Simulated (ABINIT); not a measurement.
# Band structure of CdF₂

CdF₂ (space group Fm3̄m, No. 225), a = 5.388 Å. The plot shows bands calculated in ABINIT with the PBE functional (a plane-wave cutoff of 1279 eV). Dots are the computed points. Zero is the top of the valence band.

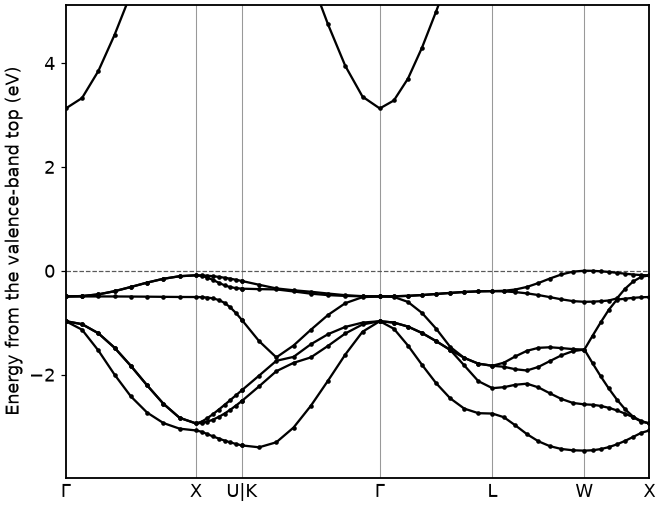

**Where on the path does the valence band peak?** At W.

**Where does the lowest empty state lie?** At Γ.

**Is the gap on this path direct, and how large is it?** Indirect, 3.12 eV; the smallest vertical gap is 3.62 eV.

PBE as a rule gives too small a gap, so the measured one is probably larger. Spin–orbit coupling isn't included.

Wall times in the study that this comes from, which may hold more runs than are used here (ABINIT, PBE, CdF2, 3 atoms, cutoff 47 Ha), all on 4 MPI ranks of Arm Neoverse V1, shared host:

| run | k-mesh | wall time |
| --- | --- | --- |
| SCF | 6×6×6 | 17 s |
| bands | – | 24 s |

Each time is that of one step. Some steps read the files of earlier runs, which need not all be listed here.
